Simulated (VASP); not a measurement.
# Sn4Pd with PBE + D3(BJ): from relaxation to properties, part 2 of 5

How well does PBE + D3(BJ) reproduce what experiment finds for Sn4Pd? The cell is relaxed first, and properties follow on it. The start is a cell from a database of measured crystal structures.

VASP 6.6.1, plane waves and PAW; the level of theory is named at each step.

Still holding for the runs below: The k-mesh is coarse for a metal.

So far: The starting structure; First try; Relaxing cell and atoms (PBE + D3(BJ)).

## (3) Relaxing cell and atoms (PBE + D3(BJ)) (continued)

Level of this step: PBE with D3(BJ); plane waves and PAW (Sn_d, Pd) (VASP).

Relaxation path:

| step | energy less that of the first step (eV) | largest force (eV/Å) | pressure (GPa) | volume (Å³) |
| --- | --- | --- | --- | --- |
| 1 | 0.0000 | 0.2166 | 0.88 | 235.53 |
| 2 | -0.0199 | 0.1378 | -0.70 | 239.96 |
| 3 | -0.0207 | 0.1506 | -0.44 | 239.21 |
| 4 | -0.0296 | 0.0950 | -0.18 | 238.12 |
| 5 | -0.0312 | 0.0850 | 0.03 | 237.36 |
| 6 | -0.0337 | 0.0525 | 0.03 | 237.21 |
| 7 | -0.0343 | 0.0445 | 0.04 | 237.09 |
| 8 | -0.0350 | 0.0331 | -0.01 | 237.32 |
| 9 | -0.0354 | 0.0216 | -0.08 | 237.57 |
| 10 | -0.0355 | 0.0168 | -0.11 | 237.68 |
| 11 | -0.0358 | 0.0113 | 0.05 | 237.21 |
| 12 | -0.0358 | 0.0115 | 0.04 | 237.27 |
| 13 | -0.0359 | 0.0080 | 0.02 | 237.36 |

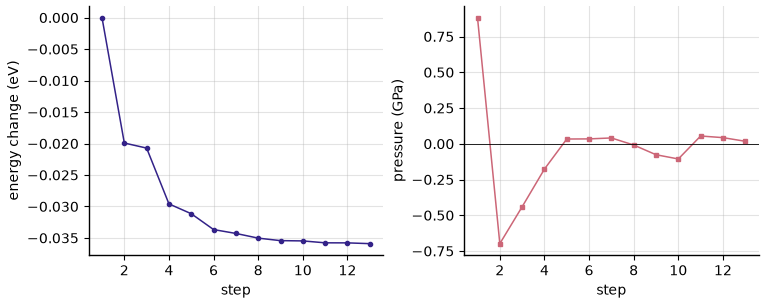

Energy and pressure along the relaxation.

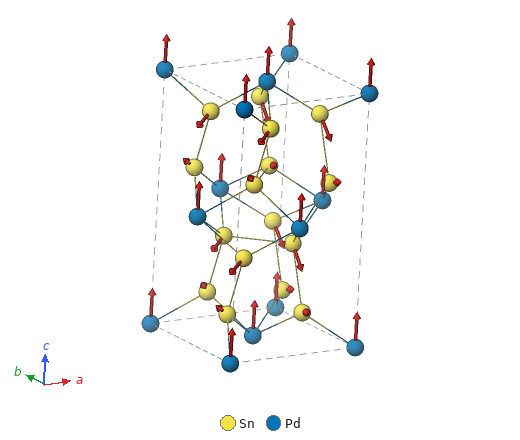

Displacements in the relaxation, exaggerated, measured against the changing cell; the longest in the cell stands for 0.04 Å. Some periodic images of atoms are drawn too.

| cell as run | before | after | change |
| --- | --- | --- | --- |
| a (Å) | 6.389 | 6.335 | -0.8 % |
| b (Å) | 6.567 | 6.630 | +1.0 % |
| c (Å) | 6.567 | 6.630 | +1.0 % |
| α (°) | 58.74 | 58.46 | -0.5 % |
| volume (Å³/atom) | 23.55 | 23.74 | +0.8 % |

The atoms that moved most (Å, as changes of fractional coordinates times the final cell):

| atom | dx | dy | dz | length |
| --- | --- | --- | --- | --- |
| Pd10 | 0.000 | 0.000 | 0.039 | 0.039 |
| Pd9 | 0.000 | 0.000 | 0.039 | 0.039 |
| Sn5 | 0.001 | 0.022 | -0.023 | 0.032 |
| Sn6 | -0.001 | -0.022 | -0.023 | 0.032 |
| Sn7 | -0.001 | 0.022 | -0.023 | 0.032 |
| Sn8 | 0.001 | -0.022 | -0.023 | 0.032 |
| Sn2 | 0.003 | -0.013 | 0.004 | 0.014 |
| Sn1 | -0.003 | 0.013 | 0.004 | 0.014 |

Final coordinates:

```
Sn Pd
1.0
     6.33514    0.00000    0.00000
     0.00000    3.23782    5.78585
     0.00000   -3.23782    5.78585
Sn Pd
8 2
Direct
  0.16976 0.46157 0.80134
  0.83024 0.80134 0.46157
  0.33024 0.96157 0.30134
  0.66976 0.30134 0.96157
  0.33049 0.04516 0.70599
  0.66951 0.70599 0.04516
  0.16951 0.54516 0.20599
  0.83049 0.20599 0.54516
  0.00000 0.00335 0.00335
  0.50000 0.50335 0.50335
```

Numbers from this step:

| Quantity | Value |
| --- | --- |
| electrons | 132 |
| bands | 81 |
| irreducible k-points | 14 |
| symmetry operations | 4 |
| free energy (TOTEN) | -47.91 eV |
| energy at zero smearing | -47.91 eV |
| Fermi energy | 8.825 eV |
| pressure | 0.01755 GPa |
| metallic | yes |
| SCF cycles over all ionic steps | 107 |

It ends with a largest force of 0.008 eV/Å and a pressure of 0.02 GPa. The volume lies +0.8 % from that of the database's start.

## (4) Density, ELF and potential (PBE + D3(BJ))

A single point on the relaxed cell gives a clean self-consistent state, with density, ELF and potential written out.

INCAR

```
SYSTEM = Sn4Pd
PREC = Accurate
ENCUT = 400
EDIFF = 1E-06
NELM = 100
ISMEAR = 1
SIGMA = 0.2
LREAL = .FALSE.
ALGO = Normal
GGA = PE
IVDW = 12
NBANDS = 81
LASPH = .TRUE.
LORBIT = 11
LWAVE = .FALSE.
LCHARG = .TRUE.
NCORE = 2
ISIF = 2
LELF = .TRUE.
LVHAR = .TRUE.
```

POSCAR

```
Sn4Pd
1.0
    3.2378176200     -5.7858498800      0.0000000000
    3.2378176200      5.7858498800      0.0000000000
    0.0000000000      0.0000000000      6.3351411800
Sn Pd
8 2
Direct
    0.0417792750      0.2979906100      0.8302381140
    0.7020093900      0.9582207250      0.1697618860
    0.5417792750      0.7979906100      0.6697618860
    0.2020093900      0.4582207250      0.3302381140
    0.4582207250      0.2020093900      0.6697618860
    0.7979906100      0.5417792750      0.3302381140
    0.9582207250      0.7020093900      0.8302381140
    0.2979906100      0.0417792750      0.1697618860
    0.5000000000      0.5000000000      0.0000000000
    0.0000000000      0.0000000000      0.5000000000
```

KPOINTS

```
Automatic mesh
0
Gamma
4 4 3
0 0 0
```

PAW data sets: Sn_d and Pd (PBE family, release 64).

The cell reached was symmetrised within 0.01 Å before this step, which raises the operations from 4 to 8, which the run then keeps.

Run with:

```sh
$ mpirun -np 8 vasp_std
```

The program printed:

```text
[banner, memory and clock lines left out]
running    8 mpi-ranks, on    1 nodes
 distrk:  each k-point on    8 cores,    1 groups
 distr:  one band on    2 cores,    4 groups

 POSCAR found type information on POSCAR SnPd
 POSCAR found :  2 types and      10 ions
 LDA part: xc-table for (Slater+PW92), standard interpolation
|                                                                             |
|           W    W    AA    RRRRR   N    N  II  N    N   GGGG   !!!           |
|           W    W   A  A   R    R  NN   N  II  NN   N  G    G  !!!           |
|           W    W  A    A  R    R  N N  N  II  N N  N  G       !!!           |
|           W WW W  AAAAAA  RRRRR   N  N N  II  N  N N  G  GGG   !            |
|           WW  WW  A    A  R   R   N   NN  II  N   NN  G    G                |
|           W    W  A    A  R    R  N    N  II  N    N   GGGG   !!!           |
|                                                                             |
|     The number of bands has been changed from the values supplied in        |
|     The orbitals not found in the WAVECAR file will be initialized with     |
|     random numbers, which is usually adequate. For correlated               |
|     calculations, however, you should redo the groundstate calculation.     |
|     I found NBANDS = 81. Now, NBANDS = 84.                                  |
|                                                                             |

 POSCAR, INCAR and KPOINTS ok, starting setup
 FFT: planning ... GRIDC
 FFT: planning ... GRID_SOFT
 FFT: planning ... GRID
 WAVECAR not read
 entering main loop
       N       E                     dE             d eps       ncg     rms          rms(c)
DAV:   1     0.156110709137E+04    0.15611E+04   -0.51306E+04  2532   0.218E+03
DAV:   2     0.243263323978E+03   -0.13178E+04   -0.12753E+04  2352   0.646E+02
DAV:   3    -0.239136895517E+02   -0.26718E+03   -0.25654E+03  2476   0.223E+02
DAV:   4    -0.435214532684E+02   -0.19608E+02   -0.19216E+02  2744   0.660E+01
DAV:   5    -0.441009329202E+02   -0.57948E+00   -0.57799E+00  2704   0.118E+01    0.906E+00
DAV:   6    -0.437133194112E+02    0.38761E+00   -0.14500E+00  2708   0.603E+00    0.444E+00
DAV:   7    -0.436006149823E+02    0.11270E+00   -0.41055E-01  2620   0.416E+00    0.280E+00
DAV:   8    -0.435451737381E+02    0.55441E-01   -0.19206E-01  2552   0.212E+00    0.399E-01
DAV:   9    -0.435443169535E+02    0.85678E-03   -0.22966E-02  2996   0.882E-01    0.243E-01
DAV:  10    -0.435441064076E+02    0.21055E-03   -0.36405E-03  3104   0.284E-01    0.544E-02
DAV:  11    -0.435440853531E+02    0.21054E-04   -0.29963E-04  2612   0.895E-02    0.353E-02
DAV:  12    -0.435440931613E+02   -0.78082E-05   -0.50791E-05  2568   0.345E-02    0.851E-03
DAV:  13    -0.435440904180E+02    0.27433E-05   -0.75520E-06  2132   0.162E-02    0.399E-03
DAV:  14    -0.435440896110E+02    0.80698E-06   -0.80804E-07  1376   0.394E-03
   1 F= -.47913778E+02 E0= -.47915278E+02  d E =0.449861E-02
```

Wall time 16 s (8 MPI ranks of Intel Xeon 6975P-C (Granite Rapids), shared host); peak memory 1.3 GiB.

Parts of OUTCAR (step 4):

```text
  LATTYP: Found a base centered orthorhombic cell.
 ALAT       =     6.4756352400
 B/A-ratio  =     1.7869597856
 C/A-ratio  =     0.9783042042

 Subroutine GETGRP returns: Found  8 space group operations
 (whereof  4 operations were pure point group operations)

The static configuration has the point symmetry D_2 .
 The point group associated with its full space group is D_2h.

 Found     14 irreducible k-points:

   k-points           NKPTS =     14   k-points in BZ     NKDIM =     14   number of bands    NBANDS=     84

   dimension x,y,z NGX =    48 NGY =   48 NGZ =   42
   dimension x,y,z NGXF=    96 NGYF=   96 NGZF=   84

   ENCUT  =  400.0 eV  29.40 Ry    5.42 a.u.  10.81 10.81 10.33*2*pi/ulx,y,z

   NELECT =     132.0000    total number of electrons

 E-fermi :   8.8238

 k-point     1 :       0.0000    0.0000    0.0000
  band No.  band energies     occupation
    ...
     65       7.9555      2.00000
     66       8.3732      2.00650
     67       8.5993      2.06720
     68       8.6871      1.90796
     69       8.7596      1.51328
     70       9.0969     -0.06591
     71       9.7961     -0.00000
     72      12.0411     -0.00000
     73      12.4348     -0.00000
     74      13.2428      0.00000
    ...

 k-point     2 :       0.2500    0.0000    0.0000
  band No.  band energies     occupation
    ...
     63       6.7560      2.00000
     64       7.3198      2.00000
     65       7.5367      2.00000
     66       8.5580      2.06801
     67       8.8448      0.82323
     68       9.3600     -0.00099
     69       9.8876     -0.00000
     70       9.9767     -0.00000
     71      10.6365     -0.00000
     72      10.9490     -0.00000
    ...

 Edisp (eV)   -4.36969

  Total      -0.00446     0.09698    -0.09969     0.00000     0.00000     0.00000
  in kB      -0.03007     0.65461    -0.67288     0.00000     0.00000     0.00000
  external pressure =       -0.02 kB  Pullay stress =        0.00 kB

  energy-cutoff  :      400.00
  volume of cell :      237.36
      direct lattice vectors                 reciprocal lattice vectors
     3.237817620 -5.785849880  0.000000000     0.154425004 -0.086417728  0.000000000
     3.237817620  5.785849880  0.000000000     0.154425004  0.086417728  0.000000000
     0.000000000  0.000000000  6.335141180     0.000000000  0.000000000  0.157849679

 POSITION                                       TOTAL-FORCE (eV/Angst)
 -----------------------------------------------------------------------------------
      1.10011      1.48240      5.25968        -0.009250     -0.013927      0.004561
      5.37552      1.48240      1.07547         0.009250     -0.013927     -0.004561
      4.33793      1.48240      4.24304        -0.009250     -0.013927     -0.004561
      2.13770      1.48240      2.09211         0.009250     -0.013927      0.004561
      2.13770     -1.48240      4.24304         0.009250      0.013927     -0.004561
      4.33793     -1.48240      2.09211        -0.009250      0.013927      0.004561
      5.37552     -1.48240      5.25968         0.009250      0.013927      0.004561
      1.10011     -1.48240      1.07547        -0.009250      0.013927     -0.004561
      3.23782      0.00000      0.00000         0.000000      0.000000     -0.000000
      0.00000      0.00000      3.16757         0.000000     -0.000000     -0.000000
 -----------------------------------------------------------------------------------
    total drift:                                0.000000      0.000000      0.000000

  FREE ENERGIE OF THE ION-ELECTRON SYSTEM (eV)
  ---------------------------------------------------
  free  energy   TOTEN  =       -47.9137781103 eV

  energy  without entropy=      -47.9182767201  energy(sigma->0) =      -47.91527765

 total charge
# of ion       s       p       d       tot
------------------------------------------
    1        1.235   1.001   9.992  12.227
    2        1.235   1.001   9.992  12.227
    3        1.235   1.001   9.992  12.227
    4        1.235   1.001   9.992  12.227
    5        1.235   1.001   9.992  12.227
    6        1.235   1.001   9.992  12.227
    7        1.235   1.001   9.992  12.227
    8        1.235   1.001   9.992  12.227
    9        0.489   0.520   8.568   9.577
   10        0.489   0.520   8.568   9.577
--------------------------------------------------
tot         10.861   9.044  97.069 116.974

[... 7 further parts left out ...]
```

Numbers from this step:

| Quantity | Value |
| --- | --- |
| SCF cycles | 14 |
| bands | 84 |
| symmetry operations | 8 |
| energy at zero smearing | -47.92 eV |
| Fermi energy | 8.824 eV |
| pressure | -0.001611 GPa |

Valence electrons inside each PAW sphere by angular momentum. Sphere charges, by row:

| atom | s (e) | p (e) | d (e) | tot (e) |
| --- | --- | --- | --- | --- |
| Sn1 | 1.235 | 1.001 | 9.992 | 12.23 |
| Sn2 | 1.235 | 1.001 | 9.992 | 12.23 |
| Sn3 | 1.235 | 1.001 | 9.992 | 12.23 |
| Sn4 | 1.235 | 1.001 | 9.992 | 12.23 |
| Sn5 | 1.235 | 1.001 | 9.992 | 12.23 |
| Sn6 | 1.235 | 1.001 | 9.992 | 12.23 |
| Sn7 | 1.235 | 1.001 | 9.992 | 12.23 |
| Sn8 | 1.235 | 1.001 | 9.992 | 12.23 |
| Pd9 | 0.489 | 0.52 | 8.568 | 9.577 |
| Pd10 | 0.489 | 0.52 | 8.568 | 9.577 |

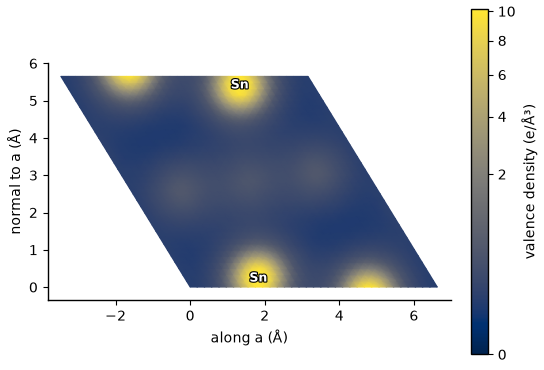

Valence density in the ab plane of the cell as run, not the conventional one, at fractional z = 0.170, with atoms of Sn within 0.2 Å of it. It is the smooth field of the valence electrons, not physical close to the nuclei. The colour scale is stretched toward low values.

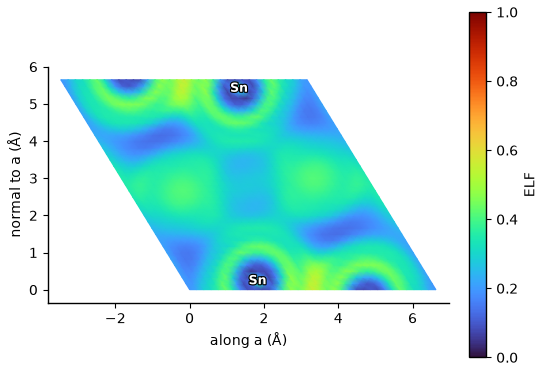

ELF in the ab plane of the cell as run, not the conventional one, at fractional z = 0.170, with atoms of Sn within 0.2 Å of it. It is the smooth field of the valence electrons, not physical close to the nuclei.

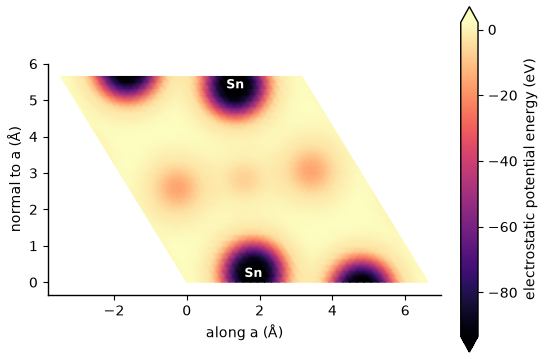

Electrostatic potential energy in the ab plane of the cell as run, not the conventional one, at fractional z = 0.170, with atoms of Sn within 0.2 Å of it. With pseudopotentials it is smooth inside the atoms' cores, unlike the true potential.

The pressure is 0.00 GPa and the largest force 0.017 eV/Å.

(Part 2 of 5 ends here.)

[Lines on the potential files, build, host, timing and source positions are cut from VASP's logs without a mark.]

[Logs are printed without paths, hosts, clocks, repeated set-up lines and the standing remarks that a program may print on its own settings, such as how far it seeks lower states.]

[Hosts, paths, dates, database ids (printed as entryN), source tags and the programs' standing remarks are cut or masked in the printed files.]

[A measured line is paired with the nearest computed mode of its activity, which favours agreement.]

[In band tables of VASP the shares of atoms and orbitals are scaled to a sum of 1 inside the atoms' spheres.]
